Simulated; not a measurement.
**Run report: Zr₉S₁₈N (charge −1), single-point calculation**

The run: single-point calculation of Zr₉S₁₈N (defect cell, 28 atoms in the cell, total charge −1). Method and program: DFT, PBE, plane waves, PAW, no spin polarisation.

The structure derives from a Materials Project entry. Figures and captions count atoms from 1; the log counts them from 0 in places.

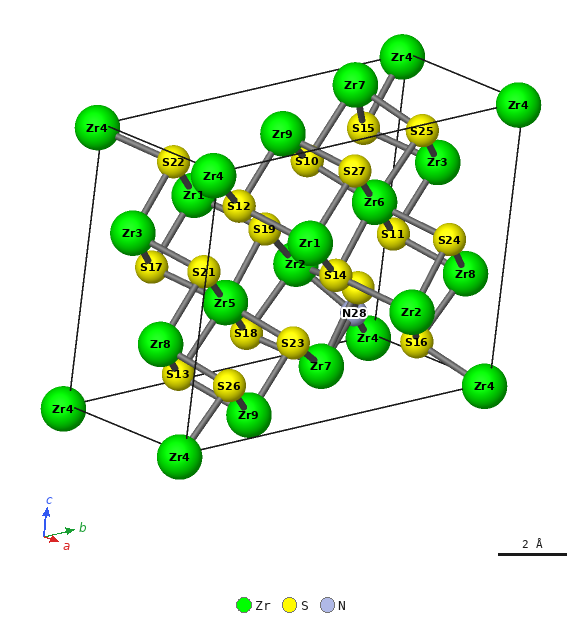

The structure as given in the input (ball-and-stick view of the cell of the calculation, seen slightly off an axis; atoms are numbered from 1 in the order of the input). An atom can appear more than once, as a periodic image.

## Input file
```yaml
crystal:
  lattice:
    - [5.5278124674, 3.1914840161, 6.7579086874]
    - [-5.5278124674, 3.1914840161, 6.7579086874]
    - [0.0, -6.3829680322, 6.7579086874]
  atoms:
    - { symbol: Zr, position: [0.9932816576, 0.3407485568, 0.6601019106] }
    - { symbol: Zr, position: [1.019584419, 0.7013842602, 0.3292266363] }
    - { symbol: Zr, position: [0.3281277158, 0.0115196641, 0.6654284944] }
    - { symbol: Zr, position: [-0.011198635, -0.011345952, -0.0115995785] }
    - { symbol: Zr, position: [0.3355330644, 0.3492123643, 0.3350666196] }
    - { symbol: Zr, position: [0.6667596799, 0.6751722356, 0.6664166514] }
    - { symbol: Zr, position: [0.3295919541, 0.7013604877, 0.0191955566] }
    - { symbol: Zr, position: [0.6658602056, 0.0115079053, 0.3277675065] }
    - { symbol: Zr, position: [0.6605702855, 0.3406693667, -0.0071603614] }
    - { symbol: S, position: [0.4753936359, 0.5097762275, 0.8230130287] }
    - { symbol: S, position: [0.4844857778, 0.8267587296, 0.4840707777] }
    - { symbol: S, position: [0.8054145007, 0.1627928181, 0.8050037267] }
    - { symbol: S, position: [0.4773433195, 0.1613597617, 0.1516596264] }
    - { symbol: S, position: [0.8234164029, 0.5097993027, 0.4749822695] }
    - { symbol: S, position: [0.1591770392, 0.8168477778, 0.806891429] }
    - { symbol: S, position: [0.807281819, 0.8168544718, 0.1588059558] }
    - { symbol: S, position: [0.1520429676, 0.1613695178, 0.4769403423] }
    - { symbol: S, position: [0.1557558252, 0.5065810205, 0.1554002556] }
    - { symbol: S, position: [0.1835987116, 0.514827381, 0.5287793447] }
    - { symbol: S, position: [0.2553070345, 0.8234716332, 0.2549140201] }
    - { symbol: S, position: [0.5163920109, 0.189571752, 0.5159963064] }
    - { symbol: S, position: [0.1694822778, 0.1851867959, 0.848505413] }
    - { symbol: S, position: [0.5291617128, 0.5148178027, 0.183164714] }
    - { symbol: S, position: [0.8471619823, 0.8689706876, 0.5158280158] }
    - { symbol: S, position: [0.5161958249, 0.8689444773, 0.8467806717] }
    - { symbol: S, position: [0.8489320722, 0.1851983098, 0.1690635181] }
    - { symbol: S, position: [0.847633063, 0.521433168, 0.8472427167] }
    - { symbol: "N", position: [0.1343961041, -0.1309772195, 0.1339578183] }
  host:
    lattice:
      - [3.6852083116, 0.0, 0.0]
      - [-1.8426041558, 3.1914840161, 0.0]
      - [0.0, 0.0, 6.7579086874]
    atoms:
      - { symbol: Zr, position: [0.0, 0.0, 0.0] }
      - { symbol: S, position: [0.6666666667, 0.3333333333, 0.7856836291] }
      - { symbol: S, position: [0.3333333333, 0.6666666667, 0.2143163709] }
total_charge: -1
basis:
  ecutwfc: "350 eV"
  xc_grid: 2
kpoints:
  mp_grid: { grid: [2, 2, 2], shift: [0.5, 0.5, 0.5] }
hamiltonian:
  xc: pbe
scf:
  occupations: { method: gaussian, width: 0.01 }
  algorithm: direct_min
output:
  forces: true
  eigenvalues: true
```

Run on 4 threads of Oxide Virtual Turin-like (Zen 5), 32 GiB of memory available, shared host.

Command:
```bash
dft run input.yaml --threads 4 --pin off --max-ram 10240MiB --backend cpu --events-out ev --progress --plain --runs-dir out
```

## Output
```
Warning: basis.ecutwfc = 350 eV is below the records' recommended 420 eV, and the density's cutoff is lower with it unless basis.ecutrho_ratio is high enough to keep the records' density cutoff: compare with a run at a higher cutoff
Engine: dft, x86_64-unknown-linux-gnu
Pseudopotentials: kind: paw
Pseudopotential: Zr, paw, valence charge 12, recommended cutoff 420 eV (normal), Zr.paw
Pseudopotential: S, paw, valence charge 6, recommended cutoff 420 eV (normal), S.paw
Pseudopotential: N, paw, valence charge 5, recommended cutoff 420 eV (normal), N.paw
Functional definition: PBE
  parameter kappa = 0.804
  parameter beta = 0.06672455060314922
  exchange = pbe_x(kappa = kappa, mu = beta*pi^2/3)
  correlation = pbe_c(beta = beta)
Crystal: 28 atoms, lattice volume = 715.335 Å³
Basis set: ecut = 350 eV, 10629 PW (Γ), exchange–correlation on 120×120×120 points (8 copies of the dense FFT grid, shifted against one another)
Bands: 139, of which v1, the nominal top of the filled ones, is band 111 counted from 1 (110 counted from 0)
Symmetry: 1 space group operations
Space group: P1 (ITA 1), of the structure as read, at distance tolerance 8.9e-5 Å
k-points: 4 of 8 (time reversal used)
Non-local potential: Zr, projectors of the file, l = 0: 3, l = 1: 2, l = 2: 2, l = 3: 2
Non-local potential: S, projectors of the file, l = 0: 2, l = 1: 2, l = 2: 2
Non-local potential: N, projectors of the file, l = 0: 2, l = 1: 2, l = 2: 1
PAW form: soft (Blöchl's): semilocal exchange-correlation on the pseudo side does not see the compensation charge
PAW one-centre angular grid: Zr, 590 points (default); XC on 64 Gauss nodes
PAW one-centre angular grid: S, 110 points (default); XC on 64 Gauss nodes
PAW one-centre angular grid: N, 110 points (default); XC on 64 Gauss nodes
Initial density: superposition of atomic densities (neutral atoms scaled as one to the charged cell's electrons: chi_scale 0, normalization atom), corrected by the library's trained network
Initial wavefunctions: pseudopotential atomic-orbital guess
Functional: x = pbe(κ = 0.804, μ = 0.2195149727645171), c = pbe(β = 0.06672455060314922)
SCF iter   1: F=—  HF=-54311.214408 eV  |F-HF|=—  |Δ(HF+E_count)|=         —  Δρ=7.60e-3  dr2=1.46e0  ethr=1.77e-3  ⟨swp⟩=7.0  Hψ=2320  notcnv=0
preconditioner: auto → Resta (q_TF=auto, 2.245 Å⁻¹)  ε∞=6.0  [insulator: Δε(μ)=1.427 eV  Ē_g=7.578 eV  σ=0.010 eV  W_gap=1.00  n_scr=136 (ndim 8)  ℏωp=17.0 eV  f_vac=0.140  D(μ)=0.00/eV (n_scr^D=0)  ε∞_Penn≈6.0]
SCF iter   2: F=—  HF=-54311.183162 eV  |F-HF|=—  |Δ(HF+E_count)|=   3.12e-2  Δρ=7.00e-3  dr2=1.23e0  ethr=6.55e-4  ⟨swp⟩=5.8  Hψ=1744  notcnv=0  defer=4
iter 3 solved again at ethr=2.41e-5 eV; its pass at ethr=5.52e-4 eV (dr2=5.35e-2 eV) is discarded
SCF iter   3: F=—  HF=-54310.927707 eV  |F-HF|=—  |Δ(HF+E_count)|=   2.55e-1  Δρ=1.64e-3  dr2=6.04e-2  ethr=2.41e-5  ⟨swp⟩=6.5  Hψ=2569  notcnv=0  defer=9
SCF iter   4: F=—  HF=-54310.913532 eV  |F-HF|=—  |Δ(HF+E_count)|=   1.42e-2  Δρ=4.75e-4  dr2=5.44e-3  ethr=2.41e-5  ⟨swp⟩=7.5  Hψ=1330  notcnv=0  defer=4
SCF iter   5: F=—  HF=-54310.912367 eV  |F-HF|=—  |Δ(HF+E_count)|=   1.17e-3  Δρ=5.70e-5  dr2=9.54e-5  ethr=2.45e-6  ⟨swp⟩=6.0  Hψ=1251  notcnv=0  defer=4
SCF iter   6: F=—  HF=-54310.912360 eV  |F-HF|=—  |Δ(HF+E_count)|=   7.46e-6  Δρ=1.20e-5  dr2=2.11e-6  ethr=4.30e-8  ⟨swp⟩=3.8  Hψ=1235  notcnv=0  defer=2
SCF iter   7: F=—  HF=-54310.912360 eV  |F-HF|=—  |Δ(HF+E_count)|=   1.64e-7  Δρ=4.03e-6  dr2=2.56e-7  ethr=9.50e-10  ⟨swp⟩=4.0  Hψ=1349  notcnv=0
SCF iter   8: F=—  HF=-54310.912359 eV  |F-HF|=—  |Δ(HF+E_count)|=   4.36e-8  Δρ=2.16e-6  dr2=9.65e-8  ethr=1.15e-10  ⟨swp⟩=3.8  Hψ=1293  notcnv=0
SCF iter   9: F=-54310.912359 eV  HF=-54310.912359 eV  |F-HF|=2.84e-9  |Δ(HF+E_count)|=   2.42e-8  Δρ=3.98e-7  dr2=3.30e-9  ethr=4.35e-11  ⟨swp⟩=3.0  Hψ=1015  notcnv=0
SCF 1 converged in 9 iterations: F = -54310.912359 eV  dr2 = 3.30e-9
  Residual-converged pass: ⟨swp⟩=3.0  Hψ=1199  notcnv=0  max |occ|·‖R‖ = 6.0e-6 eV (tolerance 6.7e-6 eV)  dr2=5.22e-9  dr2_onsite=5.00e-11  max |Δocc| = 0.0e0
  greatest PAW one-centre occupation: 0.996 electrons in one spin orbital (limit 2), on the Zr atom at site 3 (counted from 0), in its partial waves of l = 0
```

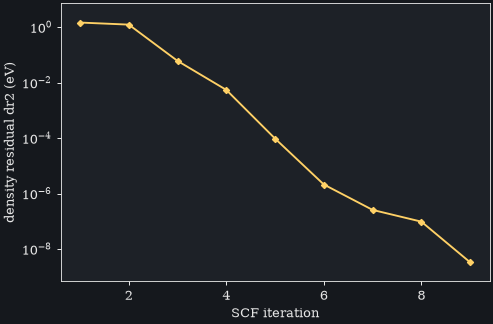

Convergence of the self-consistent field: density residual dr2 against the SCF iteration. The residual falls at every step.

```
SCF converged after 9 iterations
Stability not checked: this state was not tested for a lower state beside it, because a direct minimisation reached the state, and no test of it is asked (direct_minimisation; see scf.lower_state_search)
Free energy (F): -54310.912359 eV
Harris-Foulkes:  -54310.912359 eV  (|F-HF|=2.84e-9)
Internal energy: -54310.912359 eV  (E = F + TS)
E sigma→0 (E₀):  -54310.912359 eV
Fermi energy:    5.833725 eV
--- Per-component energies (eV) ---
  E_band       = -1861.634816
  E_kinetic    = 5059.796855
  E_local      = -15773.375988  (includes V_loc(G=0)·N_el)
  E_nonlocal   = 1258.595250
  E_hartree    = 5901.607651
  E_xc         = -3278.681855
  E_vxc        = -3387.564017  (∫ρ·V_xc dr)
  E_paw        = -37512.141082  (= ΣΔE_a)
  E_vpaw       = -822.303879  (= ΣTr[D̂ρ^β])
  E_aug_tail   = 0.000857  (compensation charges beyond the density's cutoff)
  E_ewald      = -9966.714047
  E_smearing   = -0.000000  (= −TS)
  E_closure    = 0.000000  (closes the sum)
  E_deformation_potential = -12.467087  (in the stress; not in F)
  Σ components = -54310.912359   (vs F -54310.912359, Δ=0.00e0)
--- Forces (eV/Å), atoms counted from 1 ---
  atom   1  Zr     0.00068065    -0.00052291    -0.00038935
  atom   2  Zr     0.00068437    -0.01262427    -0.00551526
  atom   3  Zr     0.00007617    -0.00055819     0.00047415
  atom   4  Zr    -0.00638834     0.00415346    -0.00066617
  atom   5  Zr    -0.00098086    -0.00063302     0.00149290
  atom   6  Zr     0.00009817     0.00054080     0.00227186
  atom   7  Zr     0.01182824     0.00676836    -0.00512233
  atom   8  Zr    -0.00024908     0.00029307    -0.00005683
  atom   9  Zr    -0.00094080    -0.00068402     0.00009359
  atom  10  S      0.00068657    -0.00185469    -0.00355517
  atom  11  S      0.00092126    -0.00064499    -0.00277120
  atom  12  S      0.00271305    -0.00095946    -0.00110007
  atom  13  S      0.00096185     0.00027646    -0.00288445
  atom  14  S      0.00171849    -0.00026384    -0.00282893
  atom  15  S      0.00270987     0.00069447    -0.00278276
  atom  16  S      0.00125602    -0.00208020    -0.00220070
  atom  17  S      0.00009441    -0.00033845    -0.00276668
  atom  18  S      0.00069566    -0.00000876    -0.00232992
  atom  19  S      0.00045343    -0.00001181     0.00163086
  atom  20  S     -0.00645087     0.00385492    -0.00253176
  atom  21  S     -0.00085772     0.00007012     0.00221554
  atom  22  S     -0.00240659    -0.00034439     0.00301963
  atom  23  S      0.00103249     0.00015108     0.00258877
  atom  24  S     -0.00061126    -0.00086008     0.00168218
  atom  25  S      0.00012561     0.00189861     0.00181352
  atom  26  S     -0.00102307     0.00152614     0.00300996
  atom  27  S      0.00056488    -0.00020990     0.00241187
  atom  28  N     -0.00740319     0.00237755     0.01477961
  max |Σ_I F_I| component: 1.72e-5 eV/Å
--- Band table (eV) ---
  k-point 0: bands = ["-43.6984", "-43.6575", "-43.6510", "-43.6503", "-43.6036", "-43.5993", "-43.5680", "-43.5552", "-43.4363", "-21.8345", "-21.7759", "-21.7672", "-21.7578", "-21.7512", "-21.7426", "-21.7359", "-21.7310", "-21.7095", "-21.6966", "-21.6954", "-21.6928", "-21.6777", "-21.6757", "-21.6379", "-21.6344", "-21.6299", "-21.6237", "-21.5977", "-21.5958", "-21.5858", "-21.5687", "-21.5535", "-21.5192", "-21.4812", "-21.4538", "-21.4337", "-11.2856", "-7.0899", "-6.4206", "-6.4004", "-6.3709", "-6.3463", "-6.3390", "-6.2635", "-6.0628", "-6.0600", "-6.0412", "-6.0309", "-6.0257", "-5.9857", "-5.9699", "-5.9357", "-5.9337", "-5.8972", "-5.1049", "0.1065", "0.4546", "0.5577", "1.5402", "1.5652", "1.6332", "1.6462", "1.7983", "1.8068", "1.9312", "2.0092", "2.0321", "2.0664", "2.1294", "2.1323", "2.1723", "2.2353", "2.2509", "2.2992", "2.5095", "2.5268", "2.6299", "2.6911", "2.7249", "2.8005", "2.8089", "2.8415", "2.8743", "2.8774", "2.9469", "2.9792", "3.0934", "3.1061", "3.2717", "3.3972", "3.4302", "3.5438", "3.5612", "3.6664", "3.9799", "4.0232", "4.0884", "4.1179", "4.2273", "4.2359", "4.3139", "4.3388", "4.4039", "4.4266", "4.5049", "4.5284", "4.5798", "4.6649", "4.7583", "5.1701", "5.1726", "6.5364", "6.5887", "6.6126", "6.7009", "6.8252", "6.9669", "7.2408", "7.3019", "7.5664", "8.0190", "8.0215", "8.1209", "8.2231", "8.2490", "8.3142", "8.3513", "8.3717", "8.3869", "8.4624", "8.5052", "8.5375", "8.6321", "8.6790", "8.7677", "8.8119", "9.1235", "9.2942", "9.7834"]
  k-point 1: bands = ["-43.6984", "-43.6574", "-43.6510", "-43.6504", "-43.6037", "-43.5992", "-43.5680", "-43.5551", "-43.4363", "-21.8516", "-21.7993", "-21.7918", "-21.7644", "-21.7572", "-21.7356", "-21.7273", "-21.7060", "-21.6939", "-21.6828", "-21.6795", "-21.6779", "-21.6571", "-21.6470", "-21.6403", "-21.6375", "-21.6288", "-21.6258", "-21.6173", "-21.6030", "-21.5936", "-21.5800", "-21.5613", "-21.5230", "-21.4835", "-21.4561", "-21.4379", "-11.2851", "-6.8996", "-6.7818", "-6.4772", "-6.4153", "-6.2761", "-6.2165", "-6.1788", "-6.1592", "-6.1208", "-6.0755", "-6.0533", "-6.0082", "-5.9528", "-5.9424", "-5.9025", "-5.8877", "-5.7981", "-5.1159", "0.1122", "0.3837", "0.5351", "1.1904", "1.4710", "1.5023", "1.6459", "1.7450", "1.8213", "1.9708", "2.0269", "2.1086", "2.1245", "2.1525", "2.1946", "2.2323", "2.2445", "2.3632", "2.4639", "2.5621", "2.5875", "2.7058", "2.7535", "2.7714", "2.8102", "2.8838", "2.9179", "3.0250", "3.0710", "3.0968", "3.1529", "3.1982", "3.2680", "3.3062", "3.3554", "3.3897", "3.4379", "3.4979", "3.6341", "3.7386", "3.8169", "3.8646", "3.9005", "4.0243", "4.1128", "4.1402", "4.1839", "4.2506", "4.4220", "4.4860", "4.5823", "4.6959", "4.7603", "4.7736", "5.0031", "5.0463", "6.5906", "6.8990", "7.0829", "7.1410", "7.2118", "7.2262", "7.3351", "7.5077", "7.5669", "7.5969", "7.6697", "7.6961", "7.9255", "8.1543", "8.1765", "8.2614", "8.3477", "8.5070", "8.5846", "8.6094", "8.6638", "8.6810", "8.7280", "8.7746", "8.8039", "9.0549", "9.2651", "9.5738"]
  k-point 2: bands = ["-43.6984", "-43.6574", "-43.6512", "-43.6503", "-43.6036", "-43.5993", "-43.5680", "-43.5552", "-43.4363", "-21.8417", "-21.8166", "-21.7889", "-21.7809", "-21.7438", "-21.7345", "-21.7073", "-21.7003", "-21.6870", "-21.6828", "-21.6795", "-21.6746", "-21.6653", "-21.6626", "-21.6497", "-21.6394", "-21.6377", "-21.6267", "-21.6154", "-21.6039", "-21.5951", "-21.5738", "-21.5511", "-21.5181", "-21.4877", "-21.4579", "-21.4370", "-11.2852", "-6.8957", "-6.8019", "-6.4521", "-6.4133", "-6.2990", "-6.1949", "-6.1919", "-6.1405", "-6.1053", "-6.0718", "-6.0646", "-5.9945", "-5.9878", "-5.9459", "-5.9229", "-5.8598", "-5.7976", "-5.1243", "0.1222", "0.4169", "0.4581", "1.3178", "1.4555", "1.4651", "1.6654", "1.7426", "1.7956", "1.9787", "2.0594", "2.0921", "2.1381", "2.1559", "2.2070", "2.2120", "2.3001", "2.3945", "2.4128", "2.4904", "2.6071", "2.7207", "2.7312", "2.7764", "2.7943", "2.8667", "2.9326", "2.9373", "3.0517", "3.1508", "3.2153", "3.2159", "3.2477", "3.2630", "3.3169", "3.3937", "3.4009", "3.5075", "3.5282", "3.7360", "3.8008", "3.9087", "3.9583", "4.0637", "4.0942", "4.1162", "4.1334", "4.2183", "4.4176", "4.5581", "4.6116", "4.6888", "4.7499", "4.9336", "5.0083", "5.1038", "6.4948", "6.9363", "6.9772", "7.1063", "7.1377", "7.2653", "7.2884", "7.4851", "7.5204", "7.6516", "7.6827", "7.7189", "8.0142", "8.2279", "8.2564", "8.3398", "8.3592", "8.4548", "8.4586", "8.6035", "8.6168", "8.7053", "8.7353", "8.7828", "8.8168", "9.0780", "9.2483", "9.5044"]
  k-point 3: bands = ["-43.6984", "-43.6574", "-43.6511", "-43.6504", "-43.6037", "-43.5992", "-43.5680", "-43.5551", "-43.4363", "-21.8516", "-21.7992", "-21.7919", "-21.7644", "-21.7571", "-21.7356", "-21.7273", "-21.7060", "-21.6940", "-21.6828", "-21.6795", "-21.6779", "-21.6571", "-21.6472", "-21.6403", "-21.6375", "-21.6287", "-21.6258", "-21.6173", "-21.6031", "-21.5935", "-21.5800", "-21.5613", "-21.5230", "-21.4835", "-21.4561", "-21.4379", "-11.2851", "-6.8996", "-6.7817", "-6.4772", "-6.4153", "-6.2761", "-6.2165", "-6.1789", "-6.1591", "-6.1209", "-6.0755", "-6.0533", "-6.0082", "-5.9528", "-5.9423", "-5.9025", "-5.8876", "-5.7982", "-5.1159", "0.1122", "0.3837", "0.5350", "1.1905", "1.4710", "1.5024", "1.6458", "1.7451", "1.8212", "1.9707", "2.0268", "2.1086", "2.1245", "2.1525", "2.1947", "2.2323", "2.2445", "2.3632", "2.4640", "2.5622", "2.5874", "2.7055", "2.7536", "2.7711", "2.8102", "2.8838", "2.9178", "3.0249", "3.0711", "3.0969", "3.1529", "3.1981", "3.2679", "3.3063", "3.3556", "3.3897", "3.4379", "3.4977", "3.6342", "3.7387", "3.8168", "3.8647", "3.9005", "4.0243", "4.1128", "4.1404", "4.1836", "4.2506", "4.4219", "4.4861", "4.5824", "4.6959", "4.7603", "4.7736", "5.0031", "5.0462", "6.5907", "6.8989", "7.0829", "7.1408", "7.2118", "7.2262", "7.3350", "7.5080", "7.5671", "7.5970", "7.6695", "7.6963", "7.9256", "8.1544", "8.1762", "8.2614", "8.3478", "8.5068", "8.5847", "8.6093", "8.6641", "8.6810", "8.7276", "8.7748", "8.8038", "9.0547", "9.2652", "9.5737"]
```

## Key numbers

```tsv
quantity	value
outcome	converged
electrons treated	222
free energy	−54310.9124 eV
Fermi energy	5.834 eV
gap on the k-point mesh	1.32 eV
largest force (length of the vector)	0.017 eV/Å
wall time	47 s (CPU time 2.9 min)
peak memory	2 GiB
```

Settings chosen away from the usual ones: scf.algorithm set to direct_min; basis.ecutwfc set to 350 eV (from 420). These settings are looser than, or depart from, a standard set-up, so the numbers are not reference values for this system. The program warns: the cutoff is below the recommended one. The cell is charged and computed with a neutralising background, so its energy and pressure depend on the cell and aren't those of a real crystal. So coarse a mesh can miss the band edges, so the true gap of this method can be much smaller, or zero.
